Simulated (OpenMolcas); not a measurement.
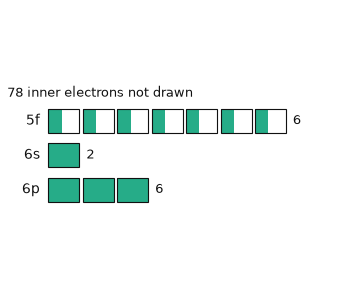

*The outer shells of the leading configuration of the lowest level: a box for each of the 2l + 1 orbitals, shaded by the share of the shell that is filled, with the electron count at the right.*

Run report: Cm⁴⁺, multiconfigurational calculation (part 1 of 2)

- system: Cm⁴⁺, among 8 point charges of −1 e at 2.49 Å, cube (Oh), whose field is part of the energies.
- method: state-averaged CASSCF, active space 6 electrons in the shell 5f, basis ANO-RCC-VTZP, DKH2 scalar Hamiltonian, spin-orbit coupling by RASSI with atomic mean-field integrals (OpenMolcas)

**The input**
```
&GATEWAY
Coord
1

Cm 0.0 0.0 0.0
Basis=ANO-RCC-VTZP
Group=XYZ
NoMove
AngMom=0.0 0.0 0.0
AMFI
XField
4 Angstrom 0
1.437602 1.437602 1.437602 -1.000000
1.437602 1.437602 -1.437602 -1.000000
1.437602 -1.437602 1.437602 -1.000000
1.437602 -1.437602 -1.437602 -1.000000
&SEWARD
&RASSCF
FileOrb=start.orb
Symmetry=1
Spin=7
nActEl=6 0 0
Inactive=21 22
Ras2=0 7
CIRoot=7 7 1
SDav=7
CIMx=300
Iter=120 100
PrWF=0.3
OrbListing=Nothing
MaxOrb=0
>>> COPY $Project.JobIph JOB001
&RASSCF
FileOrb=start.orb
Symmetry=1
Spin=5
nActEl=6 0 0
Inactive=21 22
Ras2=0 7
CIRoot=140 140 1
SDav=140
CIMx=300
Iter=120 100
PrWF=0.3
OrbListing=Nothing
MaxOrb=0
CIOnly
>>> COPY $Project.JobIph JOB002
&RASSCF
FileOrb=start.orb
Symmetry=1
Spin=3
nActEl=6 0 0
Inactive=21 22
Ras2=0 7
CIRoot=162 162 1
SDav=588
CIMx=300
Iter=120 100
PrWF=0.3
OrbListing=Nothing
MaxOrb=0
CIOnly
>>> COPY $Project.JobIph JOB003
&RASSCF
FileOrb=start.orb
Symmetry=1
Spin=1
nActEl=6 0 0
Inactive=21 22
Ras2=0 7
CIRoot=162 162 1
SDav=490
CIMx=300
Iter=120 100
PrWF=0.3
OrbListing=Nothing
MaxOrb=0
CIOnly
>>> COPY $Project.JobIph JOB004
&RASSI
NrOfJobIphs=3 7 91 72
1 2 3 4 5 6 7
1 2 3 4 5 6 7 8 9 10 11 12 13 14 15 16 17 18 19 20 21 22 23 24 25 26 27
28 29 30 31 32 33 34 35 36 37 38 39 40 41 42 43 44 45 46 47 48 49 50 51
52 53 54 55 56 57 58 59 60 61 62 63 64 65 66 67 68 69 70 71 72 73 74 75
76 77 78 79 80 81 82 83 84 85 86 87 88 89 90 91
1 2 3 4 5 6 7 8 9 10 11 12 13 14 15 16 17 18 19 20 21 22 23 24 25 26 27
28 29 30 31 32 33 34 35 36 37 38 39 40 41 42 43 44 45 46 47 48 49 50 51
52 53 54 55 56 57 58 59 60 61 62 63 64 65 66 67 68 69 70 71 72
IphNames
JOB001
JOB002
JOB003
EJob
SpinOrbit
DIPRint=1.0
SOCoupling=1000.0
Subsets=2
Property=9
'ANGMOM' 1 'ANGMOM' 2 'ANGMOM' 3 'MLTPL  1' 1 'MLTPL  1' 2 'MLTPL  1' 3
'AMFI' 1 'AMFI' 2 'AMFI' 3
SOProperty=3
'ANGMOM' 1 'ANGMOM' 2 'ANGMOM' 3
```

The file start.orb holds starting orbitals from an earlier step. A driver script formed the levels outside the program, from RASSI's spin-orbit matrix and the active-space energies, averaged over the components of each term or state.

Hardware: 1 thread of Arm Neoverse V2, 24 GiB of memory available, shared host.

Launched with:
```bash
OMP_NUM_THREADS=1 MOLCAS_MEM=2252 MOLCAS_PROJECT=a pymolcas a.inp > a.log  # once for each step of the input, in one work folder
```

**Output (extracts)**
```
--- SEWARD ---
Basis set label: CM.ANO-RCC...9S8P6D4F2G1H.

      Electronic valence basis set:
      ------------------
      Associated Effective Charge  96.000000 au
      Associated Actual Charge     96.000000 au
      Nuclear Model: Point charge

      Shell  nPrim  nBasis  Cartesian Spherical Contaminant
         s      26       9        X
         p      23       8        X
         d      17       6                 X
         f      13       4                 X
         g       5       2                 X
         h       3       1                 X
                  Relativistic Douglas-Kroll-Hess integrals:
                    - DKH order of Hamiltonian: 2
                    - DKH order of Properties : 0
                  Atomic mean-field integrals
--- RASSCF ---
Wave function specifications:
      -----------------------------

      Number of closed shell electrons          86
      Number of electrons in active shells       6
      Max number of holes in RAS1 space          0
      Max nr of electrons in RAS3 space          0
      Number of inactive orbitals               43
      Number of active orbitals                  7
      Number of secondary orbitals              70
      Spin quantum number                      3.0
      State symmetry                             1
Orbital specifications:
      -----------------------

      Symmetry species                           1   2
                                                ag  au
      Frozen orbitals                            0   0
      Inactive orbitals                         21  22
      Active orbitals                            0   7
      RAS1 orbitals                              0   0
      RAS2 orbitals                              0   7
      RAS3 orbitals                              0   0
      Secondary orbitals                        36  34
      Deleted orbitals                           0   0
      Number of basis functions                 57  63
      Number of CSFs                             7
      Number of root(s) required                 7
      Iter CI   SX   CI       RASSCF       Energy    max ROT     max BLB   max BLB  Level Ln srch  Step   QN
          iter iter root      energy       change     param      element    value   shift minimum  type update
 Nr of preliminary CI iterations:   1
      Total energies have been shifted. Add               -31000.00 au
        1   1   11    0  -195.08834913    0.00E+00   1.08E-01*  21  22 1  4.04E-01*  0.00   0.00    SX    NO
        2   1   12    0  -195.26131537   -1.73E-01*  5.80E-02   21  24 1 -1.85E-01*  0.00   0.00    SX    NO
        3   1   11    0  -195.28669856   -2.54E-02*  4.41E-02   21  24 1  1.14E-01*  0.00   0.00    SX    NO
        4   1   12    0  -195.29940221   -1.27E-02*  3.37E-02   21  24 1 -8.76E-02*  0.00   0.00    SX    NO
        5   1   11    0  -195.30520778   -5.81E-03*  1.35E-02   21  24 1  6.47E-02*  0.00   0.57    LS   YES
        6   1   10    0  -195.31334328   -8.14E-03*  1.87E-03   16  30 1 -3.92E-03*  0.00   1.08    QN   YES
        7   1    8    0  -195.31339748   -5.42E-05* -2.90E-04   26  49 2 -2.24E-04*  0.00   0.96    QN   YES
        8   1    7    0  -195.31339787   -3.92E-07* -1.04E-04   15  24 1  7.04E-05   0.00   0.80    QN   YES
        9   1    6    0  -195.31339791   -3.86E-08*  1.31E-05   15  24 1  1.32E-05   0.00   0.88    QN   YES
       10   1    5    0  -195.31339791   -1.94E-09  -1.56E-06   13  49 2  5.38E-06   0.00   0.88    QN   YES
      Convergence after 10 iterations
       11   1    5    0  -195.31339791    0.00E+00  -1.56E-06   22  26 2 -5.26E-07   0.00   0.88    QN   YES
      Natural orbitals and occupation numbers for root  1
      sym 2:   1.000000   0.000000   1.000000   1.000000   1.000000   1.000000   1.000000
      Natural orbitals and occupation numbers for root  2
      sym 2:  -0.000000   1.000000   1.000000   1.000000   1.000000   1.000000   1.000000
      Natural orbitals and occupation numbers for root  3
      sym 2:   1.000000   1.000000   1.000000   1.000000   1.000000   1.000000   0.000000
::    RASSCF root number  1 Total energy: -31195.31537437
::    RASSCF root number  2 Total energy: -31195.31342147
::    RASSCF root number  3 Total energy: -31195.31342147
::    RASSCF root number  4 Total energy: -31195.31342147
::    RASSCF root number  5 Total energy: -31195.31271553
::    RASSCF root number  6 Total energy: -31195.31271553
::    RASSCF root number  7 Total energy: -31195.31271553
--- RASSCF ---
Wave function specifications:
      -----------------------------

      Number of closed shell electrons          86
      Number of electrons in active shells       6
      Max number of holes in RAS1 space          0
      Max nr of electrons in RAS3 space          0
      Number of inactive orbitals               43
      Number of active orbitals                  7
      Number of secondary orbitals              70
      Spin quantum number                      2.0
      State symmetry                             1
Orbital specifications:
      -----------------------

      Symmetry species                           1   2
                                                ag  au
      Frozen orbitals                            0   0
      Inactive orbitals                         21  22
      Active orbitals                            0   7
      RAS1 orbitals                              0   0
      RAS2 orbitals                              0   7
      RAS3 orbitals                              0   0
      Secondary orbitals                        36  34
      Deleted orbitals                           0   0
      Number of basis functions                 57  63
      Number of CSFs                           140
      Number of root(s) required               140
      Iter CI   SX   CI       RASSCF       Energy    max ROT     max BLB   max BLB  Level Ln srch  Step   QN
          iter iter root      energy       change     param      element    value   shift minimum  type update
 Nr of preliminary CI iterations:   1
        1   1    0    0-31195.13527013    0.00E+00   0.00E+00   26  42 2 -1.20E-02*  0.00   0.00    SX    NO
      Natural orbitals and occupation numbers for root  1
      sym 2:   0.810518   0.777655   0.815154   0.951294   0.951250   0.843447   0.850684
      Natural orbitals and occupation numbers for root  2
      sym 2:   0.929620   0.777655   0.933121   0.895138   0.790176   0.791685   0.882605
      Natural orbitals and occupation numbers for root  3
      sym 2:   0.789436   0.858088   0.818628   0.774002   0.920806   0.910977   0.928063
::    RASSCF root number  1 Total energy: -31195.22173265
::    RASSCF root number  2 Total energy: -31195.22173265
::    RASSCF root number  3 Total energy: -31195.22120255
::    RASSCF root number  4 Total energy: -31195.22120255
::    RASSCF root number  5 Total energy: -31195.22120255
::    RASSCF root number  6 Total energy: -31195.21159246
::    RASSCF root number  7 Total energy: -31195.21157976
::    RASSCF root number  8 Total energy: -31195.21157976
::    RASSCF root number  9 Total energy: -31195.21157976
::    RASSCF root number 10 Total energy: -31195.21157335
::    RASSCF root number 11 Total energy: -31195.21157335
::    RASSCF root number 12 Total energy: -31195.21003089
::    RASSCF root number 13 Total energy: -31195.21003089
::    RASSCF root number 14 Total energy: -31195.21003089
::    RASSCF root number 15 Total energy: -31195.20983219
::    RASSCF root number 16 Total energy: -31195.20983219
::    RASSCF root number 17 Total energy: -31195.20983219
::    RASSCF root number 18 Total energy: -31195.20936569
::    RASSCF root number 19 Total energy: -31195.20936569
::    RASSCF root number 20 Total energy: -31195.20927308
::    RASSCF root number 21 Total energy: -31195.20927308
::    RASSCF root number 22 Total energy: -31195.20927308
::    RASSCF root number 23 Total energy: -31195.20554846
::    RASSCF root number 24 Total energy: -31195.20554846
::    RASSCF root number 25 Total energy: -31195.20554846
::    RASSCF root number 26 Total energy: -31195.20496597
::    RASSCF root number 27 Total energy: -31195.20496597
::    RASSCF root number 28 Total energy: -31195.20462452
::    RASSCF root number 29 Total energy: -31195.20462452
::    RASSCF root number 30 Total energy: -31195.20462452
--- RASSCF ---
Wave function specifications:
      -----------------------------

      Number of closed shell electrons          86
      Number of electrons in active shells       6
      Max number of holes in RAS1 space          0
      Max nr of electrons in RAS3 space          0
      Number of inactive orbitals               43
      Number of active orbitals                  7
      Number of secondary orbitals              70
      Spin quantum number                      1.0
      State symmetry                             1
Orbital specifications:
      -----------------------

      Symmetry species                           1   2
                                                ag  au
      Frozen orbitals                            0   0
      Inactive orbitals                         21  22
      Active orbitals                            0   7
      RAS1 orbitals                              0   0
      RAS2 orbitals                              0   7
      RAS3 orbitals                              0   0
      Secondary orbitals                        36  34
      Deleted orbitals                           0   0
      Number of basis functions                 57  63
      Number of CSFs                           588
      Number of root(s) required               162
      Iter CI   SX   CI       RASSCF       Energy    max ROT     max BLB   max BLB  Level Ln srch  Step   QN
          iter iter root      energy       change     param      element    value   shift minimum  type update
 Nr of preliminary CI iterations:   1
        1   1    0    0-31195.12559171    0.00E+00   0.00E+00   26  42 2 -1.35E-02*  0.00   0.00    SX    NO
      Natural orbitals and occupation numbers for root  1
      sym 2:   0.892013   0.781227   0.853388   0.833714   0.846514   0.895717   0.897427
      Natural orbitals and occupation numbers for root  2
      sym 2:   0.891690   0.781227   0.853676   0.845803   0.834105   0.897231   0.896267
      Natural orbitals and occupation numbers for root  3
      sym 2:   0.896944   0.781213   0.837832   0.841617   0.854130   0.897264   0.891000
::    RASSCF root number  1 Total energy: -31195.14451696
::    RASSCF root number  2 Total energy: -31195.14451696
::    RASSCF root number  3 Total energy: -31195.14451696
::    RASSCF root number  4 Total energy: -31195.14334314
::    RASSCF root number  5 Total energy: -31195.14334314
::    RASSCF root number  6 Total energy: -31195.14334314
::    RASSCF root number  7 Total energy: -31195.14325321
::    RASSCF root number  8 Total energy: -31195.14325321
::    RASSCF root number  9 Total energy: -31195.14320880
::    RASSCF root number 10 Total energy: -31195.14320880
::    RASSCF root number 11 Total energy: -31195.14320880
::    RASSCF root number 12 Total energy: -31195.14316783
::    RASSCF root number 13 Total energy: -31195.14313190
::    RASSCF root number 14 Total energy: -31195.14313190
::    RASSCF root number 15 Total energy: -31195.14313190
::    RASSCF root number 16 Total energy: -31195.14269398
::    RASSCF root number 17 Total energy: -31195.14269398
::    RASSCF root number 18 Total energy: -31195.14269398
::    RASSCF root number 19 Total energy: -31195.14267167
::    RASSCF root number 20 Total energy: -31195.14267167
::    RASSCF root number 21 Total energy: -31195.14225370
::    RASSCF root number 22 Total energy: -31195.14225370
::    RASSCF root number 23 Total energy: -31195.14225370
::    RASSCF root number 24 Total energy: -31195.14223502
::    RASSCF root number 25 Total energy: -31195.14223502
::    RASSCF root number 26 Total energy: -31195.14223502
::    RASSCF root number 27 Total energy: -31195.13936734
::    RASSCF root number 28 Total energy: -31195.13936734
::    RASSCF root number 29 Total energy: -31195.13936734
::    RASSCF root number 30 Total energy: -31195.13931273
--- RASSCF ---
Wave function specifications:
      -----------------------------

      Number of closed shell electrons          86
      Number of electrons in active shells       6
      Max number of holes in RAS1 space          0
      Max nr of electrons in RAS3 space          0
      Number of inactive orbitals               43
      Number of active orbitals                  7
      Number of secondary orbitals              70
      Spin quantum number                      0.0
      State symmetry                             1
Orbital specifications:
      -----------------------

      Symmetry species                           1   2
                                                ag  au
      Frozen orbitals                            0   0
      Inactive orbitals                         21  22
      Active orbitals                            0   7
      RAS1 orbitals                              0   0
      RAS2 orbitals                              0   7
      RAS3 orbitals                              0   0
      Secondary orbitals                        36  34
      Deleted orbitals                           0   0
      Number of basis functions                 57  63
      Number of CSFs                           490
      Number of root(s) required               162
      Iter CI   SX   CI       RASSCF       Energy    max ROT     max BLB   max BLB  Level Ln srch  Step   QN
          iter iter root      energy       change     param      element    value   shift minimum  type update
 Nr of preliminary CI iterations:   1
        1   1    0    0-31195.08307263    0.00E+00   0.00E+00   26  42 2 -1.63E-02*  0.00   0.00    SX    NO
      Natural orbitals and occupation numbers for root  1
      sym 2:   0.891953   0.791292   0.844283   0.844283   0.844283   0.891953   0.891953
      Natural orbitals and occupation numbers for root  2
      sym 2:   0.987583   0.394770   0.880827   0.880827   0.880827   0.987583   0.987583
      Natural orbitals and occupation numbers for root  3
      sym 2:   1.041672   0.236502   1.019798   0.757097   0.965708   0.992919   0.986304
::    RASSCF root number  1 Total energy: -31195.11022594
::    RASSCF root number  2 Total energy: -31195.11018771
::    RASSCF root number  3 Total energy: -31195.11017895
::    RASSCF root number  4 Total energy: -31195.11017895
::    RASSCF root number  5 Total energy: -31195.11017895
::    RASSCF root number  6 Total energy: -31195.11017163
::    RASSCF root number  7 Total energy: -31195.11017163
::    RASSCF root number  8 Total energy: -31195.11017163
::    RASSCF root number  9 Total energy: -31195.11016596
::    RASSCF root number 10 Total energy: -31195.10924846
::    RASSCF root number 11 Total energy: -31195.10924846
::    RASSCF root number 12 Total energy: -31195.10924846
::    RASSCF root number 13 Total energy: -31195.10921307
::    RASSCF root number 14 Total energy: -31195.10921307
::    RASSCF root number 15 Total energy: -31195.10911518
::    RASSCF root number 16 Total energy: -31195.10911518
::    RASSCF root number 17 Total energy: -31195.10911518
::    RASSCF root number 18 Total energy: -31195.10890617
::    RASSCF root number 19 Total energy: -31195.10890617
::    RASSCF root number 20 Total energy: -31195.10890617
::    RASSCF root number 21 Total energy: -31195.10872892
::    RASSCF root number 22 Total energy: -31195.10872892
::    RASSCF root number 23 Total energy: -31195.10870525
::    RASSCF root number 24 Total energy: -31195.10870525
::    RASSCF root number 25 Total energy: -31195.10870525
::    RASSCF root number 26 Total energy: -31195.10867218
::    RASSCF root number 27 Total energy: -31195.10389644
::    RASSCF root number 28 Total energy: -31195.10389644
::    RASSCF root number 29 Total energy: -31195.10389644
::    RASSCF root number 30 Total energy: -31195.10384583
```

(Continued in part 2.) Outcome of the run: converged.

The OpenMolcas run behind this needed 1.9 min on one thread of Arm Neoverse V2. The machine was shared with other jobs.
